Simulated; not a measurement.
MgO: geometry relaxation (part 1 of 2)

The run: geometry relaxation of MgO (slab, 6 atoms in the cell). Method and program: DFT PBEsol, scalar-relativistic, plane waves, PAW, no spin polarisation.

The structure derives from an entry of the Crystallography Open Database.

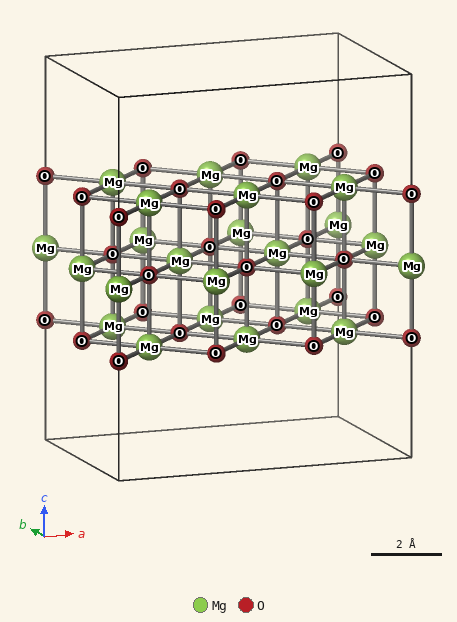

The starting structure (ball-and-stick view of the 3 × 2 repeat of the cell, with the vacuum cut short, seen slightly off an axis). Near neighbours in the crystal (not all of them lie inside the picture): Mg has 5 O at 2.11 Å; O has 5 Mg at 2.11 Å; Mg has 6 O at 2.11 Å; O has 6 Mg at 2.11 Å.

Input file:
```yaml
crystal:
  lattice:
    - [2.9799311108, 0.0, 0.0]
    - [0.0, 2.9799311108, 0.0]
    - [0.0, 0.0, 19.2142589919]
  atoms:
    - { symbol: Mg, position: [0.5, 0.5, 0.3903351154] }
    - { symbol: O, position: [0.0, 0.0, 0.3903351154] }
    - { symbol: Mg, position: [0.0, 0.0, 0.5] }
    - { symbol: O, position: [0.5, 0.5, 0.5] }
    - { symbol: Mg, position: [0.5, 0.5, 0.6096648846] }
    - { symbol: O, position: [0.0, 0.0, 0.6096648846] }
basis:
  ecutwfc: 420
kpoints:
  mp_grid: { grid: [9, 9, 1] }
hamiltonian:
  xc: pbesol
scf:
  occupations: { method: gaussian, width: 0.05 }
output:
  forces: true
  eigenvalues: true
  write_density: true
  write_potential: true
  elf: true
  volumetric_format: npy
relax:
  adjacent_minimum: "off"
  f_tol: 0.02
  max_steps: 60
efield:
  axis: 3
  dipole_correction: true
```

Command:
```bash
dft run input.yaml --threads 1 --pin off --max-ram 2560MiB --backend cpu --events-out ev --progress --plain --runs-dir out
```

The program's output:
```
Engine: dft, x86_64-unknown-linux-gnu
Pseudopotentials: kind: paw
Pseudopotential: Mg, paw, valence charge 10, recommended cutoff 420 eV (normal), Mg.paw
Pseudopotential: O, paw, valence charge 6, recommended cutoff 420 eV (normal), O.paw
Functional definition: PBEsol
  exchange = pbesol_x
  correlation = pbesol_c
Crystal: 6 atoms, lattice volume = 170.622 Å³
Basis set: ecut = 420 eV, 3237 PW (Γ), exchange–correlation on 40×40×270 points (8 copies of the dense FFT grid, shifted against one another)
Bands: 30, of which v1, the nominal top of the filled ones, is band 24 counted from 1 (23 counted from 0)
Symmetry: 8 space group operations
k-points: 15 of 81
Non-local potential: Mg, projectors of the file, l = 0: 3, l = 1: 2, l = 2: 1
Non-local potential: O, projectors of the file, l = 0: 2, l = 1: 2, l = 2: 1
PAW form: soft (Blöchl's): semilocal exchange-correlation on the pseudo side does not see the compensation charge
PAW frozen core: Mg, regenerated for the run's functional, and the local potential with it (the file was generated under x = pbe(κ = 0.804, μ = 0.2195149727645171), c = pbe(β = 0.06672455060314922))
PAW frozen core: O, regenerated for the run's functional, and the local potential with it (the file was generated under x = pbe(κ = 0.804, μ = 0.2195149727645171), c = pbe(β = 0.06672455060314922))
PAW one-centre angular grid: Mg, 110 points (default); XC on 64 Gauss nodes
PAW one-centre angular grid: O, 110 points (default); XC on 64 Gauss nodes
Initial density: superposition of atomic densities (neutral atoms: chi_scale 0, normalization atom), corrected by the library's trained network
Initial wavefunctions: pseudopotential atomic-orbital guess
Functional: x = pbesol(κ = 0.804, μ = 0.12345679012345678), c = pbesol(β = 0.046)
SCF iter   1: F=—  HF=-7426.492185 eV  |F-HF|=—  |Δ(HF+E_count)|=         —  Δρ=8.20e-3  dr2=9.54e-2  ethr=1.77e-3  p=0.000 e·Å  D=1.97e-13 V/Å  ΔV_dip=-0.00 eV  dr2_dipole=1.26e-8  V_vac-E_F(+/−)=3.44/3.45 eV  ⟨swp⟩=9.2  Hψ=2396  notcnv=0
efield: sawtooth ramp at fractional position 0.9500 (placed from the atoms, in the widest stretch of the axis that holds none; the zero of the levels goes with the place), width 0.1000; the density the first Hamiltonian is built on has a dipole p = 0.000 e·Å; the dipole correction subtracts the counter field D = 1.97e-13 V/Å, which shifts the + side's vacuum level by -0.00 eV against the − side's; the planar-averaged density in the ramp window peaks in size at 5.6e-5 e/Å³
preconditioner: auto → Resta (q_TF=auto, 2.208 Å⁻¹)  ε∞=2.2  [insulator: Δε(μ)=3.244 eV  Ē_g=12.635 eV  σ=0.050 eV  W_gap=1.00  n_scr=32 (ndim 8)  ℏωp=13.9 eV  f_vac=0.617  D(μ)=0.00/eV (n_scr^D=0)  ε∞_Penn≈2.2  vacuum switching on, ρ_ref=1.2e-2 e/Å³]
SCF iter   2: F=—  HF=-7426.469296 eV  |F-HF|=—  |Δ(HF+E_count)|=   2.29e-2  Δρ=2.80e-3  dr2=1.04e-2  ethr=1.99e-4  p=-0.000 e·Å  D=-3.69e-5 V/Å  ΔV_dip=0.00 eV  dr2_dipole=8.11e-9  V_vac-E_F(+/−)=3.48/3.48 eV  ⟨swp⟩=2.8  Hψ=854  notcnv=0  defer=16
SCF iter   3: F=—  HF=-7426.466891 eV  |F-HF|=—  |Δ(HF+E_count)|=   2.40e-3  Δρ=6.12e-4  dr2=9.27e-4  ethr=2.16e-5  p=-0.000 e·Å  D=-1.45e-5 V/Å  ΔV_dip=0.00 eV  dr2_dipole=1.18e-9  V_vac-E_F(+/−)=3.39/3.39 eV  ⟨swp⟩=2.1  Hψ=671  notcnv=0  defer=16
SCF iter   4: F=—  HF=-7426.467025 eV  |F-HF|=—  |Δ(HF+E_count)|=   1.34e-4  Δρ=3.20e-4  dr2=1.18e-4  ethr=1.93e-6  p=0.000 e·Å  D=5.37e-6 V/Å  ΔV_dip=-0.00 eV  dr2_dipole=1.41e-10  V_vac-E_F(+/−)=3.33/3.33 eV  ⟨swp⟩=3.6  Hψ=964  notcnv=0  defer=16
SCF iter   5: F=—  HF=-7426.467030 eV  |F-HF|=—  |Δ(HF+E_count)|=   5.01e-6  Δρ=1.05e-4  dr2=1.47e-5  ethr=2.45e-7  p=0.000 e·Å  D=2.09e-6 V/Å  ΔV_dip=-0.00 eV  dr2_dipole=2.58e-11  V_vac-E_F(+/−)=3.31/3.31 eV  ⟨swp⟩=2.0  Hψ=687  notcnv=0  defer=16
iter 6 did not close the SCF: its close was put off until two iterations running show no level that it waits for move by more than its bar (scf_convergence_deferred on its scf_iter line)
SCF iter   6: F=-7426.467035 eV  HF=-7426.467034 eV  |F-HF|=3.69e-7  |Δ(HF+E_count)|=   4.00e-6  Δρ=2.18e-5  dr2=7.59e-7  ethr=2.08e-8  p=-0.000 e·Å  D=-2.19e-6 V/Å  ΔV_dip=0.00 eV  dr2_dipole=2.63e-11  V_vac-E_F(+/−)=3.30/3.30 eV  ⟨swp⟩=20.6  Hψ=4607  notcnv=0
iter 7 did not close the SCF: its close was put off until two iterations running show no level that it waits for move by more than its bar (scf_convergence_deferred on its scf_iter line)
SCF iter   7: F=-7426.467035 eV  HF=-7426.467035 eV  |F-HF|=5.63e-8  |Δ(HF+E_count)|=   5.42e-7  Δρ=6.12e-6  dr2=6.24e-8  ethr=1.58e-9  p=0.000 e·Å  D=1.92e-6 V/Å  ΔV_dip=-0.00 eV  dr2_dipole=2.04e-11  V_vac-E_F(+/−)=3.30/3.30 eV  ⟨swp⟩=12.1  Hψ=3471  notcnv=0
iter 8 did not close the SCF: its close was put off until two iterations running show no level that it waits for move by more than its bar (scf_convergence_deferred on its scf_iter line)
SCF iter   8: F=-7426.467035 eV  HF=-7426.467035 eV  |F-HF|=1.44e-9  |Δ(HF+E_count)|=   7.90e-8  Δρ=1.13e-6  dr2=2.53e-9  ethr=1.30e-10  p=-0.000 e·Å  D=-1.49e-6 V/Å  ΔV_dip=0.00 eV  dr2_dipole=1.25e-11  V_vac-E_F(+/−)=3.30/3.30 eV  ⟨swp⟩=11.0  Hψ=3215  notcnv=0
iter 9 did not close the SCF: its close was put off until two iterations running show no level that it waits for move by more than its bar (scf_convergence_deferred on its scf_iter line)
SCF iter   9: F=-7426.467035 eV  HF=-7426.467035 eV  |F-HF|=5.46e-12  |Δ(HF+E_count)|=   2.36e-9  Δρ=3.21e-7  dr2=1.87e-10  ethr=5.27e-12  p=0.000 e·Å  D=2.04e-7 V/Å  ΔV_dip=-0.00 eV  dr2_dipole=3.36e-13  V_vac-E_F(+/−)=3.30/3.30 eV  ⟨swp⟩=7.8  Hψ=2818  notcnv=0
SCF iter  10: F=-7426.467035 eV  HF=-7426.467035 eV  |F-HF|=8.00e-11  |Δ(HF+E_count)|=  1.13e-10  Δρ=2.93e-7  dr2=1.18e-10  ethr=1.00e-12  p=0.000 e·Å  D=5.18e-8 V/Å  ΔV_dip=-0.00 eV  dr2_dipole=4.44e-19  V_vac-E_F(+/−)=3.30/3.30 eV  ⟨swp⟩=6.8  Hψ=2436  notcnv=0
SCF 1 converged in 10 iterations: F = -7426.467035 eV  dr2 = 1.18e-10
  greatest PAW one-centre occupation: 1.000 electrons in one spin orbital (limit 2), on the Mg atom at site 2 (counted from 0), in its partial waves of l = 0
relax step   1: F+E_penalty+E_count = -7426.46703504 eV  Δ(F+E_penalty+E_count) = +0.000e0 eV  max|allowed force component| = 4.333e-1 eV/Å  Δτ_max = 0.0000 Å  (10 SCF iters, dr2 threshold 1.00e-5 eV, accepted)
Initial density: handed on by an earlier stage of this run
Initial wavefunctions: those handed on with the density
iter 1 solved again at ethr=2.85e-5 eV; its pass at ethr=3.10e-3 eV (dr2=1.37e-2 eV) is discarded
SCF iter   1: F=—  HF=-7426.489832 eV  |F-HF|=—  |Δ(HF+E_count)|=         —  Δρ=1.14e-3  dr2=1.42e-2  ethr=2.85e-5  p=0.000 e·Å  D=5.18e-8 V/Å  ΔV_dip=-0.00 eV  dr2_dipole=1.02e-14  V_vac-E_F(+/−)=3.29/3.29 eV  ⟨swp⟩=2.0  Hψ=1439  notcnv=0  defer=17
efield: sawtooth ramp at fractional position 0.9500 (handed on by an earlier solve), width 0.1000; the density the first Hamiltonian is built on has a dipole p = 0.000 e·Å; the dipole correction subtracts the counter field D = 5.18e-8 V/Å, which shifts the + side's vacuum level by -0.00 eV against the − side's; the planar-averaged density in the ramp window peaks in size at 8.0e-6 e/Å³
preconditioner: auto → Resta (q_TF=auto, 2.208 Å⁻¹)  ε∞=2.2  [insulator: Δε(μ)=3.381 eV  Ē_g=12.770 eV  σ=0.050 eV  W_gap=1.00  n_scr=32 (ndim 8)  ℏωp=13.9 eV  f_vac=0.618  D(μ)=0.00/eV (n_scr^D=0)  ε∞_Penn≈2.2  vacuum switching on, ρ_ref=1.2e-2 e/Å³]
SCF iter   2: F=—  HF=-7426.485639 eV  |F-HF|=—  |Δ(HF+E_count)|=   4.19e-3  Δρ=4.92e-4  dr2=1.11e-3  ethr=2.85e-5  p=-0.000 e·Å  D=-4.14e-8 V/Å  ΔV_dip=0.00 eV  dr2_dipole=1.37e-13  V_vac-E_F(+/−)=3.40/3.40 eV  ⟨swp⟩=2.5  Hψ=637  notcnv=0  defer=17
SCF iter   3: F=—  HF=-7426.485415 eV  |F-HF|=—  |Δ(HF+E_count)|=   2.24e-4  Δρ=2.59e-4  dr2=1.07e-4  ethr=2.31e-6  p=0.000 e·Å  D=1.96e-7 V/Å  ΔV_dip=-0.00 eV  dr2_dipole=3.65e-14  V_vac-E_F(+/−)=3.44/3.44 eV  ⟨swp⟩=2.0  Hψ=618  notcnv=0  defer=17
SCF iter   4: F=—  HF=-7426.485400 eV  |F-HF|=—  |Δ(HF+E_count)|=   1.52e-5  Δρ=1.05e-4  dr2=1.31e-5  ethr=2.23e-7  p=0.000 e·Å  D=1.21e-7 V/Å  ΔV_dip=-0.00 eV  dr2_dipole=1.18e-14  V_vac-E_F(+/−)=3.44/3.44 eV  ⟨swp⟩=2.2  Hψ=617  notcnv=0  defer=17
SCF iter   5: F=-7426.485405 eV  HF=-7426.485407 eV  |F-HF|=2.18e-6  |Δ(HF+E_count)|=   7.61e-6  Δρ=4.97e-5  dr2=3.27e-6  ethr=2.44e-8  p=0.000 e·Å  D=6.17e-9 V/Å  ΔV_dip=-0.00 eV  dr2_dipole=9.46e-15  V_vac-E_F(+/−)=3.45/3.45 eV  ⟨swp⟩=20.2  Hψ=4705  notcnv=0
SCF 2 converged in 5 iterations: F = -7426.485405 eV  dr2 = 3.27e-6
relax step   2: F+E_penalty+E_count = -7426.48540505 eV  Δ(F+E_penalty+E_count) = -1.837e-2 eV  max|allowed force component| = 1.041e-1 eV/Å  Δτ_max = 0.0178 Å  (5 SCF iters, dr2 threshold 1.17e-5 eV, accepted)
SCF iter   1: F=—  HF=-7426.486956 eV  |F-HF|=—  |Δ(HF+E_count)|=         —  Δρ=3.57e-4  dr2=1.44e-3  ethr=2.99e-5  p=0.000 e·Å  D=6.16e-9 V/Å  ΔV_dip=-0.00 eV  dr2_dipole=5.34e-16  V_vac-E_F(+/−)=3.45/3.45 eV  ⟨swp⟩=2.3  Hψ=898  notcnv=0  defer=20
efield: sawtooth ramp at fractional position 0.9500 (handed on by an earlier solve), width 0.1000; the density the first Hamiltonian is built on has a dipole p = 0.000 e·Å; the dipole correction subtracts the counter field D = 6.16e-9 V/Å, which shifts the + side's vacuum level by -0.00 eV against the − side's; the planar-averaged density in the ramp window peaks in size at 7.5e-6 e/Å³
preconditioner: auto → Resta (q_TF=auto, 2.208 Å⁻¹)  ε∞=2.2  [insulator: Δε(μ)=3.511 eV  Ē_g=12.902 eV  σ=0.050 eV  W_gap=1.00  n_scr=32 (ndim 8)  ℏωp=13.9 eV  f_vac=0.617  D(μ)=0.00/eV (n_scr^D=0)  ε∞_Penn≈2.2  vacuum switching on, ρ_ref=1.2e-2 e/Å³]
SCF iter   2: F=—  HF=-7426.486521 eV  |F-HF|=—  |Δ(HF+E_count)|=   4.35e-4  Δρ=1.62e-4  dr2=1.15e-4  ethr=3.00e-6  p=0.000 e·Å  D=1.57e-8 V/Å  ΔV_dip=-0.00 eV  dr2_dipole=4.55e-14  V_vac-E_F(+/−)=3.48/3.48 eV  ⟨swp⟩=2.0  Hψ=670  notcnv=0  defer=20
SCF iter   3: F=—  HF=-7426.486544 eV  |F-HF|=—  |Δ(HF+E_count)|=   2.29e-5  Δρ=9.17e-5  dr2=1.39e-5  ethr=2.40e-7  p=0.000 e·Å  D=1.37e-7 V/Å  ΔV_dip=-0.00 eV  dr2_dipole=3.14e-14  V_vac-E_F(+/−)=3.49/3.49 eV  ⟨swp⟩=2.1  Hψ=611  notcnv=0  defer=20
SCF iter   4: F=—  HF=-7426.486542 eV  |F-HF|=—  |Δ(HF+E_count)|=   2.01e-6  Δρ=3.43e-5  dr2=1.59e-6  ethr=2.90e-8  p=0.000 e·Å  D=8.93e-8 V/Å  ΔV_dip=-0.00 eV  dr2_dipole=7.08e-16  V_vac-E_F(+/−)=3.50/3.50 eV  ⟨swp⟩=2.0  Hψ=608  notcnv=0  defer=20
SCF iter   5: F=-7426.486543 eV  HF=-7426.486543 eV  |F-HF|=2.88e-7  |Δ(HF+E_count)|=   1.08e-6  Δρ=1.81e-5  dr2=4.23e-7  ethr=1.41e-9  p=0.000 e·Å  D=5.13e-8 V/Å  ΔV_dip=-0.00 eV  dr2_dipole=1.19e-17  V_vac-E_F(+/−)=3.50/3.50 eV  ⟨swp⟩=17.6  Hψ=3917  notcnv=0
SCF 3 converged in 5 iterations: F = -7426.486543 eV  dr2 = 4.23e-7
  Residual-converged pass: ⟨swp⟩=1.0  Hψ=510  notcnv=0  max |occ|·‖R‖ = 6.9e-9 eV (tolerance 1.0e-8 eV)  dr2=4.23e-7  dr2_onsite=3.16e-8  max |Δocc| = 0.0e0
relax step   3: F+E_penalty+E_count = -7426.48654308 eV  Δ(F+E_penalty+E_count) = -1.138e-3 eV  max|allowed force component| = 6.759e-4 eV/Å  Δτ_max = 0.0058 Å  (5 SCF iters, dr2 threshold 6.77e-7 eV, accepted)
iter 1 solved again at ethr=8.45e-10 eV; its pass at ethr=3.10e-3 eV (dr2=4.06e-7 eV) is discarded
SCF iter   1: F=—  HF=-7426.486489 eV  |F-HF|=—  |Δ(HF+E_count)|=         —  Δρ=1.79e-5  dr2=4.07e-7  ethr=8.45e-10  p=0.000 e·Å  D=5.13e-8 V/Å  ΔV_dip=-0.00 eV  dr2_dipole=3.79e-15  V_vac-E_F(+/−)=3.50/3.50 eV  ⟨swp⟩=1.0  Hψ=1260  notcnv=0
efield: sawtooth ramp at fractional position 0.9500 (handed on by an earlier solve), width 0.1000; the density the first Hamiltonian is built on has a dipole p = 0.000 e·Å; the dipole correction subtracts the counter field D = 5.13e-8 V/Å, which shifts the + side's vacuum level by -0.00 eV against the − side's; the planar-averaged density in the ramp window peaks in size at 7.4e-6 e/Å³
preconditioner: auto → Resta (q_TF=auto, 2.208 Å⁻¹)  ε∞=2.2  [insulator: Δε(μ)=3.542 eV  Ē_g=12.937 eV  σ=0.050 eV  W_gap=1.00  n_scr=32 (ndim 8)  ℏωp=13.9 eV  f_vac=0.617  D(μ)=0.00/eV (n_scr^D=0)  ε∞_Penn≈2.2  vacuum switching on, ρ_ref=1.2e-2 e/Å³]
SCF iter   2: F=-7426.486543 eV  HF=-7426.486543 eV  |F-HF|=1.33e-8  |Δ(HF+E_count)|=   5.45e-5  Δρ=5.96e-6  dr2=6.35e-8  ethr=2.08e-10  p=0.000 e·Å  D=7.33e-8 V/Å  ΔV_dip=-0.00 eV  dr2_dipole=1.96e-15  V_vac-E_F(+/−)=3.50/3.50 eV  ⟨swp⟩=10.1  Hψ=3639  notcnv=0
SCF 4 converged in 2 iterations: F = -7426.486543 eV  dr2 = 6.35e-8
relax step   4: F+E_penalty+E_count = -7426.48654330 eV  Δ(F+E_penalty+E_count) = -2.240e-7 eV  max|allowed force component| = 9.436e-4 eV/Å  Δτ_max = 0.0000 Å  (2 SCF iters, accepted)
```

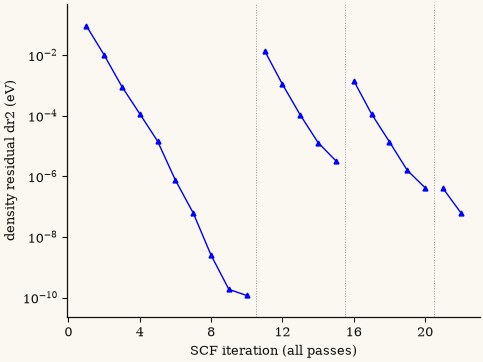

Convergence of the self-consistent field: density residual dr2 against the SCF iteration. The dotted lines part the SCF passes of the relaxation: geometry steps, rejected trials and re-solves on a re-selected basis. The passes take 10, 5, 5 and 2 iterations.

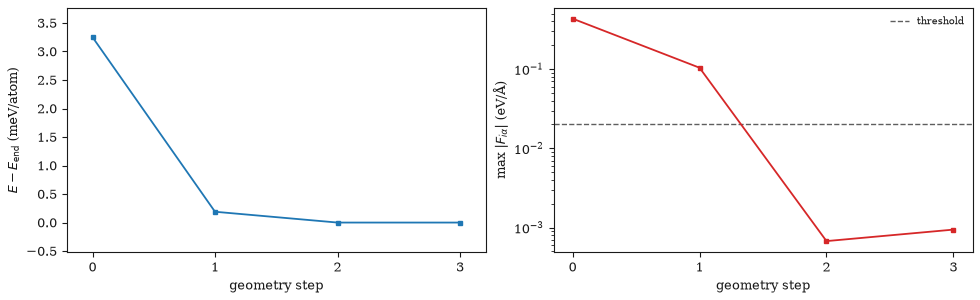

Progress of the relaxation, step by step (the first geometry is step 0 here and step 1 in the log).

Time and hardware: a run of the PBEsol relaxation behind this (6 atoms in its input) took 41 s (wall time) on one thread of Arm Neoverse V1, with a peak memory of 0.35 GiB. The host was shared, and the program was a development build.
